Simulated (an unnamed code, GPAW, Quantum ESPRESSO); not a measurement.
# The valence band of MgTe as photoemission sees it

Wanted: projected DOS of MgTe, weighted into photoemission and X-ray emission spectra, at several levels of theory.

Program: unnamed code, Quantum ESPRESSO 7.5 and GPAW 26.7.0. Level of theory: DFT, PBE, plane-wave PAW, default files, scalar-relativistic, in the first sound run; inputs show where later runs differ. Results are calculated unless marked as measured.

**1. Set-up**

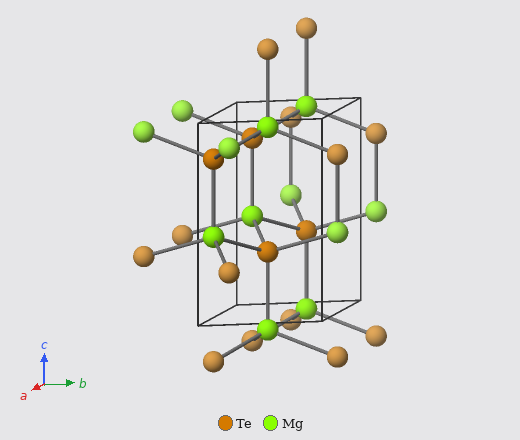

Start, viewed slightly off an axis; tellurium orange, magnesium green. 2×1×1 cells are drawn. Some periodic images of atoms are drawn too.

**2. The base run**

The base run gives the projected DOS, from which the spectra are built. The DOS is taken on a denser mesh than the density.

input.yaml reads:

```yaml
crystal:
  lattice:
    - [4.52, 0.0, 0.0]
    - [-2.26, 3.9144348251, 0.0]
    - [0.0, 0.0, 7.33]
  atoms:
    - { symbol: Te, position: [0.6666666667, 0.3333333333, 0.885] }
    - { symbol: Te, position: [0.3333333333, 0.6666666667, 0.385] }
    - { symbol: Mg, position: [0.6666666667, 0.3333333333, 0.5] }
    - { symbol: Mg, position: [0.3333333333, 0.6666666667, 0.0] }
kpoints:
  mp_grid: { grid: [6, 6, 4] }
  band_path:
    path:
      - [[0.0, 0.0, 0.0], [0.5, 0.0, 0.0], [0.333333, 0.333333, 0.0], [0.0, 0.0, 0.0], [0.0, 0.0, 0.5], [0.5, 0.0, 0.5], [0.333333, 0.333333, 0.5], [0.0, 0.0, 0.5]]
      - [[0.5, 0.0, 0.5], [0.5, 0.0, 0.0]]
      - [[0.333333, 0.333333, 0.5], [0.333333, 0.333333, 0.0]]
    npoints: 10
scf:
  occupations: { method: fermi_dirac, width: 0.02 }
  n_extra_bands: 12
hamiltonian:
  xc: pbe
  pseudopotentials: { kind: paw }
output:
  forces: true
  stress: true
  dos:
    projected: true
    de: 0.05
    e_range: [-28, 12]
    nscf_kmesh: { grid: [12, 12, 6] }
  fatbands: true
```

Run with:

```
dft run input.yaml --threads 2 --pin off --max-ram 6144MiB --backend cpu --events-out ev --progress --plain --runs-dir out
```

Numbers of over 12 decimals in the logs are rounded to 6 here.

The program printed:

```text
scf.n_extra_bands = 12 over 26 filled bands (N_el = 52.0): the run solves 38 bands
Engine: dft, aarch64-unknown-linux-gnu
Pseudopotentials: kind: paw
Pseudopotential: Te, paw, valence charge 16, recommended cutoff 420 eV (normal), Te.paw
Pseudopotential: Mg, paw, valence charge 10, recommended cutoff 420 eV (normal), Mg.paw
Functional definition: PBE
  parameter kappa = 0.804
  parameter beta = 0.066725
  exchange = pbe_x(kappa = kappa, mu = beta*pi^2/3)
  correlation = pbe_c(beta = beta)
Crystal: 4 atoms, lattice volume = 129.691 Å³
Basis set: ecut = 420 eV, 2539 PW (Γ), exchange–correlation on 64×64×100 points (8 copies of the dense FFT grid, shifted against one another)
Bands: 38, of which v1, the nominal top of the filled ones, is band 26 counted from 1 (25 counted from 0)
Symmetry: 12 space group operations
Space group: P63mc (ITA 186), of the structure as read, at distance tolerance 5.1e-5 Å
k-points: 21 of 144 (time reversal used)
Non-local potential: Te, projectors of the file, l = 0: 2, l = 1: 2, l = 2: 2, l = 3: 2
Non-local potential: Mg, projectors of the file, l = 0: 3, l = 1: 2, l = 2: 1
PAW form: soft (Blöchl's): semilocal exchange-correlation on the pseudo side does not see the compensation charge
PAW one-centre angular grid: Te, 590 points (default); XC on 64 Gauss nodes
PAW one-centre angular grid: Mg, 110 points (default); XC on 64 Gauss nodes
Initial density: superposition of atomic densities (neutral atoms: chi_scale 0, normalization atom), corrected by the library's trained network
Initial wavefunctions: pseudopotential atomic-orbital guess
Functional: x = pbe(κ = 0.804, μ = 0.219515), c = pbe(β = 0.066725)
SCF iter   1: F=—  HF=-17810.981242 eV  |F-HF|=—  |Δ(HF+E_count)|=         —  Δρ=8.11e-4  dr2=1.28e-3  ethr=1.77e-3  ⟨swp⟩=8.0  Hψ=3994  notcnv=0  defer=17
preconditioner: auto → Resta (q_TF=auto, 2.343 Å⁻¹)  ε∞=2.5  [insulator: Δε(μ)=2.552 eV  Ē_g=10.485 eV  σ=0.020 eV  W_gap=1.00  n_scr=22 (ndim 8)  ℏωp=13.0 eV  f_vac=0.097  D(μ)=0.00/eV (n_scr^D=0)  ε∞_Penn≈2.5]
SCF iter   2: F=—  HF=-17810.978137 eV  |F-HF|=—  |Δ(HF+E_count)|=   3.10e-3  Δρ=5.37e-4  dr2=7.73e-4  ethr=2.46e-6  ⟨swp⟩=3.7  Hψ=2045  notcnv=0  defer=95
SCF iter   3: F=—  HF=-17810.977929 eV  |F-HF|=—  |Δ(HF+E_count)|=   2.08e-4  Δρ=1.76e-4  dr2=6.41e-5  ethr=1.49e-6  ⟨swp⟩=2.1  Hψ=867  notcnv=0  defer=95
SCF iter   4: F=—  HF=-17810.978006 eV  |F-HF|=—  |Δ(HF+E_count)|=   7.64e-5  Δρ=7.58e-5  dr2=7.50e-6  ethr=1.23e-7  ⟨swp⟩=2.2  Hψ=937  notcnv=0  defer=95
SCF iter   5: F=—  HF=-17810.978008 eV  |F-HF|=—  |Δ(HF+E_count)|=   2.64e-6  Δρ=2.82e-5  dr2=1.31e-6  ethr=1.44e-8  ⟨swp⟩=2.0  Hψ=1165  notcnv=0  defer=95
SCF iter   6: F=-17810.978008 eV  HF=-17810.978008 eV  |F-HF|=3.46e-9  |Δ(HF+E_count)|=   2.24e-7  Δρ=4.44e-6  dr2=1.96e-8  ethr=1.92e-10  ⟨swp⟩=9.4  Hψ=4400  notcnv=0
SCF 1 converged in 6 iterations: F = -17810.978008 eV  dr2 = 1.96e-8
  greatest PAW one-centre occupation: 1.000 electrons in one spin orbital (limit 2), on the Mg atom at site 3 (counted from 0), in its partial waves of l = 0
NSCF: frozen V_eff on 93 k-points
NSCF: frozen V_eff on 76 k-points
SCF converged after 6 iterations
Free energy (F): -17810.978008 eV
Harris-Foulkes:  -17810.978008 eV  (|F-HF|=3.46e-9)
Internal energy: -17810.978008 eV  (E = F + TS)
E sigma→0 (E₀):  -17810.978008 eV
Fermi energy:    6.099367 eV
--- Per-component energies (eV) ---
  E_band       = -1316.418534
  E_kinetic    = 514.211394
  E_local      = -6541.901567  (includes V_loc(G=0)·N_el)
  E_nonlocal   = -428.059484
  E_hartree    = 3121.279458
  E_xc         = -307.271764
  E_vxc        = -284.090224  (∫ρ·V_xc dr)
  E_paw        = -9911.329581  (= ΣΔE_a)
  E_vpaw       = -819.136047  (= ΣTr[D̂ρ^β])
  E_aug_tail   = -0.000399  (compensation charges beyond the density's cutoff)
  E_ewald      = -4257.906065
  E_smearing   = -0.000000  (= −TS)
  E_closure    = 0.000000  (closes the sum)
  Σ components = -17810.978008   (vs F -17810.978008, Δ=0.00e0)
--- Forces (eV/Å), atoms counted from 1 ---
  atom   1  Te     0.00000000    -0.00000000    -0.23324070
  atom   2  Te    -0.00000000    -0.00000000    -0.23324070
  atom   3  Mg    -0.00000000     0.00000000     0.23326429
  atom   4  Mg     0.00000000    -0.00000000     0.23326429
  max |Σ_I F_I| component: 4.72e-5 eV/Å
--- Stress (GPa, compression-positive) ---
        2.873105       0.000000       0.000000
        0.000000       2.873105      -0.000000
        0.000000      -0.000000       1.486519
  P = ⅓ Tr σ = 2.4109 GPa (24.109 kbar)
--- Band table (eV; the first three rows and the last of 21) ---
  k-point 0: bands = [... 22 lower, 4.1663, 4.6672, 4.6672, 4.8185, 7.3801, 7.7335, 10.0363, 10.0363, ... 8 higher]
  k-point 1: bands = [... 22 lower, 4.2332, 4.2332, 4.5866, 4.5866, 7.8977, 8.0786, 10.0644, 10.0644, ... 8 higher]
  k-point 2: bands = [... 22 lower, 4.4030, 4.4030, 4.4030, 4.4030, 8.2757, 8.2757, 10.2830, 10.2830, ... 8 higher]
  k-point 20: bands = [... 22 lower, 2.6572, 2.6572, 4.1263, 4.1263, 8.6820, 8.6820, 9.9423, 9.9423, ... 8 higher]
```

Wall time 31 s (2 threads of Arm Neoverse V2, shared host); peak memory 0.49 GiB; 62 s of CPU time.

Numbers from this step:

```yaml
free_energy: -17810.9780 eV
fermi_energy: 6.099 eV
symmetry_operations: 12
pressure: 2.411 GPa
gap_on_the_k_mesh: 2.562 eV
zero_of_energy: valence-band maximum
share_of_occupied_states_in_no_projected_shell: 0.0177 of the occupied states in the window
gap_on_the_path: 2.562 eV
least_direct_gap_on_the_path: 2.562 eV
valence_top_on_path: 0 eV
```

The electronic bands at the labelled points (eV, zero at the valence-band maximum; v1 is the highest filled band, c1 the lowest empty one):

```csv
point,v4,v3,v2,v1,c1,c2,c3,c4
Γ,-0.65,-0.15,-0.15,0.00,2.56,2.92,5.22,5.22
M,-2.09,-1.42,-1.08,-0.61,3.03,3.83,4.28,5.51
K,-2.59,-1.57,-1.51,-1.51,3.47,5.81,5.81,6.08
Γ,-0.65,-0.15,-0.15,0.00,2.56,2.92,5.22,5.22
A,-0.41,-0.41,-0.41,-0.41,3.46,3.46,5.46,5.46
L,-1.06,-1.06,-0.97,-0.97,3.19,3.19,4.16,4.16
H,-2.16,-2.16,-0.69,-0.69,3.86,3.86,5.12,5.12
A,-0.41,-0.41,-0.41,-0.41,3.46,3.46,5.46,5.46
jump to L,-1.06,-1.06,-0.97,-0.97,3.19,3.19,4.16,4.16
M,-2.09,-1.42,-1.08,-0.61,3.03,3.83,4.28,5.51
jump to H,-2.16,-2.16,-0.69,-0.69,3.86,3.86,5.12,5.12
K,-2.59,-1.57,-1.51,-1.51,3.47,5.81,5.81,6.08
```

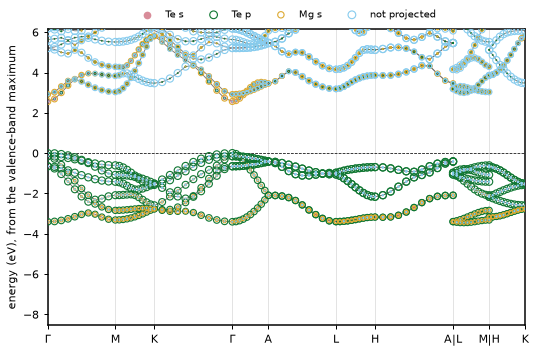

Electronic bands along the path; dots are coloured as in the legend, and their area grows with the weight.

The DOS has structure finer than the step of the table below, so its rows give means over 2 eV, whole bins alone (the curve runs from -11.9 to 8.26 eV). Peaks (eV: height): total -9.6: 12.0, -3.0: 6.03, -0.7: 8.13, 3.9: 5.20; Te 5p -3.0: 4.39, -0.7: 7.83; Te 5s -9.6: 11.6; Mg 3s -9.8: 0.733, -3.0: 1.48, 3.9: 1.41, 4.8: 0.725; Mg 3p* 4.8: 3.46, 6.1: 3.72, 6.9: 4.30, 7.8: 3.19.

* holds the states left over by the projection beside any projected weight of its own. Table of DOS by E, zero at the valence-band maximum; means over each step; values in states/eV/cell:

```csv
E (eV),total,Te 5p,Te 5s,Mg 3s,Mg 3p*
-10,2.00,0.00691,1.79,0.194,0.00641
-8,0,0,0,0,0
-6,0,0,0,0,0
-4,0.866,0.635,0.0108,0.214,0.00616
-2,3.23,2.84,0.0553,0.259,0.0742
0,1.91,1.84,0.00303,0.0102,0.0552
2,0.00831,7.1e-4,0.00159,0.00449,0.00152
4,3.01,0.308,0.0931,0.722,1.89
6,3.55,0.185,0.0234,0.325,3.02
```

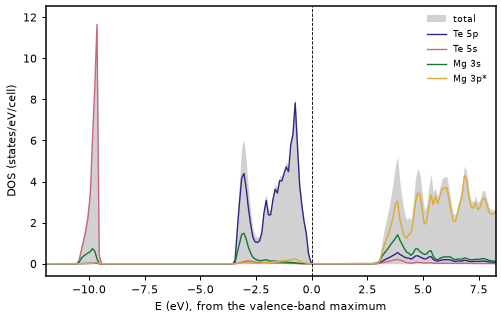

DOS, plotted against E.

Sums over each group's atoms; a table of it gives point samples, which can step over narrow peaks. DOS of the group against E, zero at the valence-band maximum; values in states/eV:

```csv
E (eV),Te1: Te 5p,Te1: Te 5s,Mg3: Mg 3s
-11,0,0,0
-10,0.0181,3.17,0.565
-9,0,0,0
-8,0,0,0
-7,0,0,0
-6,0,0,0
-5,0,0,0
-4,0,0,0
-3,3.80,0.104,1.25
-2,2.60,0.0457,0.164
-1,5.23,0.0163,0.0638
0,0.159,2.9e-5,6.3e-5
1,0,0,0
2,0,0,0
3,0.0360,0.0244,0.127
4,0.436,0.163,1.09
5,0.277,0.0450,0.516
6,0.192,0.0220,0.327
7,0.137,0.0179,0.238
8,0.0854,0.00838,0.160
```

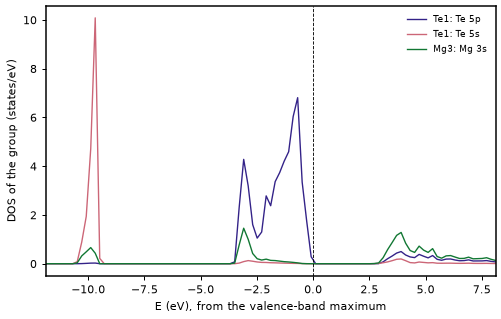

DOS of the group, plotted against E.

This run's widths, added to any smearing of the DOS itself: Gaussian 0.45 eV, Lorentzian 0.05 eV plus 0.08 an eV of depth. Table of intensity by binding energy, zero at the valence-band maximum; values in % of the maximum within 13 eV:

```csv
binding energy (eV),21.2 eV,40.8 eV,1486.7 eV,2984.3 eV,9251.7 eV
-1,0.942,1.01,1.07,1.09,0.933
0,12.0,12.0,12.1,12.1,9.45
1,93.5,93.8,93.7,93.7,72.6
2,45.3,47.4,47.2,47.1,37.3
3,46.6,55.4,51.6,50.7,40.2
4,3.56,4.27,4.25,4.24,3.61
5,0.877,1.18,1.52,1.59,1.68
6,0.436,0.773,1.38,1.52,1.87
7,0.282,0.834,1.99,2.25,3.02
8,0.240,1.52,4.34,4.98,6.94
9,0.438,6.31,19.8,22.8,32.3
10,1.10,18.0,54.5,62.8,88.7
11,0.273,3.44,9.89,11.4,16.0
```

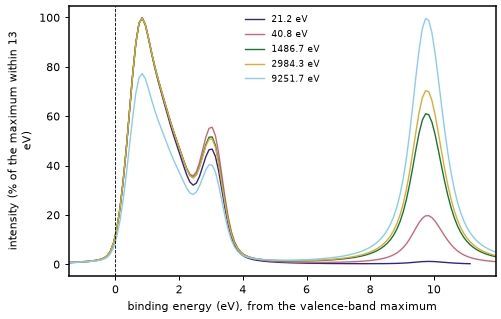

Intensity, plotted against binding energy.

Maxima picked by a test of local sharpness, so broad peaks and shoulders can be missing; peaks within 0.45 eV of a curve's cut are left out. Valence peaks, by row:

```csv
photon energy (eV),binding energy (eV),height (% of the maximum within 13 eV),main shell,its share (%)
21.2,3.014,46.99,Te 5p,97.17
21.2,0.8135,100,Te 5p,99.87
40.8,9.814,19.79,Te 5s,83.72
40.8,3.014,55.9,Te 5p,80.31
40.8,0.8135,100,Te 5p,98.2
1487,9.764,61.25,Te 5s,97.57
1487,3.014,51.99,Te 5p,87.11
1487,0.8135,100,Te 5p,99.07
2984,9.764,70.67,Te 5s,98.38
2984,3.014,51.14,Te 5p,88.6
2984,0.8135,100,Te 5p,99.1
9252,9.764,100,Te 5s,99.28
9252,2.964,40.58,Te 5p,85.8
9252,0.8135,77.42,Te 5p,98.63
```

The intensity, Mg L2,3 has structure finer than the step of the table below, so its rows give means over 1 eV, whole bins alone (the curve runs from -11.9 to 1.46 eV). Peaks (eV: height): -9.9: 26.8, -3.0: 99.7.

Shapes are the site's partial DOS without matrix elements, which overweights lines from ligand s bands. The intensity, Mg L2,3 by emission energy less the core level's binding energy, zero at the valence-band maximum; means over each step:

```csv
emission energy less the core level's binding energy (eV),"intensity, Mg L2,3 (% of the unpolarised maximum)"
-11,6.00
-10,22.0
-9,6.74
-8,1.59
-7,0.839
-6,0.745
-5,1.18
-4,6.67
-3,66.4
-2,19.4
-1,7.66
0,0.779
```

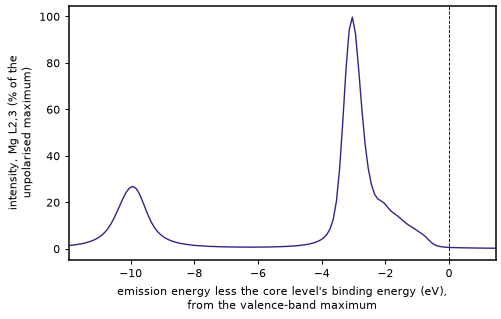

Intensity, Mg L2,3 against emission energy less the core level's binding energy.

Window up to 8.3 eV. Shell moments, by row:

```csv
element,shell,occupied states an atom,centre of occupied part (eV),rms width of occupied part (eV),centre up to the window's top (eV),rms width up to the window's top (eV)
Te,5s,1.862,-9.528,1.421,-8.644,3.685
Te,5p,5.318,-1.601,0.9563,-0.9616,2.206
Mg,3s,0.6772,-4.811,3.305,1.347,5.191
Mg,3p*,0.1419,-1.723,1.892,5.795,1.77
```

The broadened DOS, unweighted empty DOS has structure finer than the step of the table below, so its rows give means over 0.5 eV, whole bins alone (the curve runs from -0.939 to 7.66 eV). Peaks (eV: height): 3.86: 3.93, 5.86: 3.85, 6.96: 3.79.

Broadened DOS, unweighted empty DOS against E, zero at the valence-band maximum; means over each step:

```csv
E (eV),"broadened DOS, unweighted empty DOS (states/eV/cell)"
2.0,9.0e-5
2.5,0.0225
3.0,0.663
3.5,2.88
4.0,3.49
4.5,3.08
5.0,3.58
5.5,3.66
6.0,3.70
6.5,3.22
7.0,3.65
```

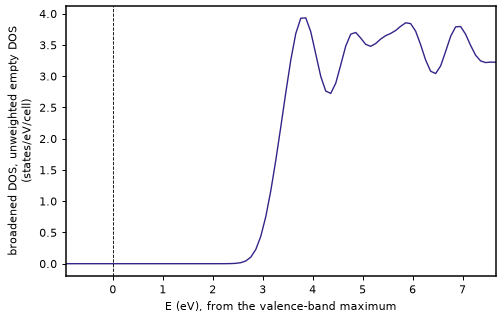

Broadened DOS, unweighted empty DOS against E.

Recipe: projected DOS times atomic cross section and asymmetry factor (linear light, 0° from the polarisation), occupied states only, Fermi edge at 20 K, a Lorentzian width of 0.05 eV growing by 0.08 eV per eV of binding energy, and a resolution of 0.45 eV. Curves are cut 10 eV under the photon energy, above any shell that the free atom's threshold puts out of reach, or at the lower edge of the window: 11.2 eV at 21.2 eV, 12 eV at 40.8 eV, 12 eV at 1486.7 eV, 12 eV at 2984.3 eV and 12 eV at 9251.7 eV. A star in tables and legends marks shells that hold the states left over by the projection (1.8 % of the filled ones), a stand-in for orbitals that the files don't project on. Matrix elements of the solid and inelastic losses aren't modelled, nor non-dipole terms, which matter above 3 keV.

Share of each shell in the spectrum's area (%), by photon energy:

```csv
shell,21.2 eV,40.8 eV,1486.7 eV,2984.3 eV,9251.7 eV
Te 5s,0.5,11.6,33.0,36.7,52.0
Te 5p,98.4,80.3,64.4,61.5,47.0
Mg 3s,1.1,7.5,2.6,1.8,1.0
```

Cross sections used, in Mb an electron:

```csv
shell,21.2 eV,40.8 eV,1486.7 eV,2984.3 eV,9251.7 eV
Te 5s,0.034,0.053,8.4e-4,2.4e-4,2.5e-5
Te 5p,1.4,0.15,6.2e-4,1.5e-4,9.8e-6
Mg 3s,0.12,0.085,1.8e-4,3.1e-5,1.4e-6
```

At this level the gap is 2.56 eV on the path.

(Part 1 of 7 ends here.)

[Logs are printed without paths, hosts, clocks, repeated set-up lines and the standing remarks that a program may print on its own settings, such as how far it seeks lower states.]

[Hosts, paths, dates, database ids (printed as entryN), source tags and the programs' standing remarks are cut or masked in the printed files.]

[Maps of the electrostatic potential energy from the unnamed code leave out the sawtooth potential of an applied field or a dipole correction, so their vacuum need not be flat; work functions include it.]

[Peak lists hold at most the 14 tallest peaks of each spectrum; further lines can be left out.]
